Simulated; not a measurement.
# Image charges in a defect calculation: V_Br in Na₃BrO

A Br vacancy (V_Br) in Na₃BrO (Pm3̄m), in a supercell of 60 atoms. The energies are PBEsol results of an electronic-structure code. The same total energies are turned into formation energies twice: with the image charges screened by the host's static dielectric constant, and with no screening of the image charge.

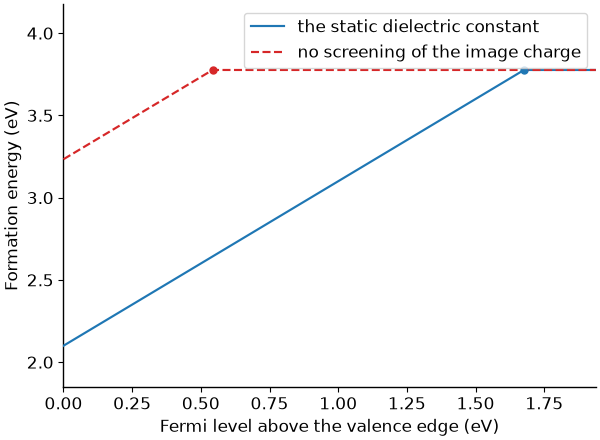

| charge state | static dielectric constant (eV) | no screening of the image charge (eV) | difference (eV) |
| --- | --- | --- | --- |
| +1 | 2.10 | 3.23 | 1.13 |
| 0 | 3.78 | 3.78 | 0.00 |

The image correction then takes the full Coulomb energy of point charges in vacuum; the state +1 shifts up by 1.13 eV, while the neutral one stays. ε(+1/0) moves from 1.68 to 0.54 eV above the valence edge. Energies are for the Fermi level at the valence edge, with pure elements as references.

Measured cost of this study's runs, whether or not they are used above, all on 4 threads of Arm Neoverse V1, shared host:

| run | level | formula | atoms | charge | k-mesh | cutoff | runs | wall time |
| --- | --- | --- | --- | --- | --- | --- | --- | --- |
| relaxation of atoms | PBEsol | Na36Br11O12 | 59 | -1 | 1×1×1 | 420 eV | 1 | 57 s |
| relaxation of atoms | PBEsol, spin-polarised | Na36Br11O12 | 59 | 0 | 1×1×1 | 420 eV | 1 | 2 min |
| relaxation of atoms | PBEsol | Na36Br11O12 | 59 | +1 | 1×1×1 | 420 eV | 1 | 60 s |
| relaxation of atoms | PBEsol, spin-polarised | Na36Br11O12 | 59 | -1 | 1×1×1 | 420 eV | 1 | 2.2 min |
| SCF | PBEsol | Na3BrO | 15 | 0 | 1×2×2 | 420 eV | 1 | 2.4 s |
| SCF and bands | PBEsol | Na3BrO | 5 | 0 | 6×6×6 | 420 eV | 2 | 1.9 s each |
| SCF, from a saved state | PBEsol | Na36Br11O12 | 59 | -1 | 2×2×2 | 420 eV | 1 | 1.7 min |
| SCF, from a saved state | PBEsol, spin-polarised | Na36Br11O12 | 59 | 0 | 2×2×2 | 420 eV | 3 | 3.4 to 3.6 min each |
| SCF and fields at the nuclei, from a saved state | PBEsol, spin-polarised | Na36Br11O12 | 59 | 0 | 2×2×2 | 420 eV | 1 | 3.8 min |
| SCF, from a saved state | PBEsol | Na36Br11O12 | 59 | +1 | 2×2×2 | 420 eV | 1 | 1.9 min |
| SCF and fields at the nuclei, from a saved state | PBEsol, spin-polarised | Na36Br11O12 | 59 | -1 | 2×2×2 | 420 eV | 1 | 4.1 min |
| SCF | PBEsol | Na3BrO | 15 | 0 | 2×4×4 | 420 eV | 1 | 4.5 s |
| place-levels (post-processing) | PBEsol | Na36Br11O12 | 59 | 0 | – | – | 1 | 0.49 s |
| place-levels (post-processing) (altered settings) | PBEsol | Na36Br11O12 | 59 | 0 | – | – | 1 | 0.49 s |

Each time is that of one step. Some steps read the files of earlier runs, which need not all be listed here.
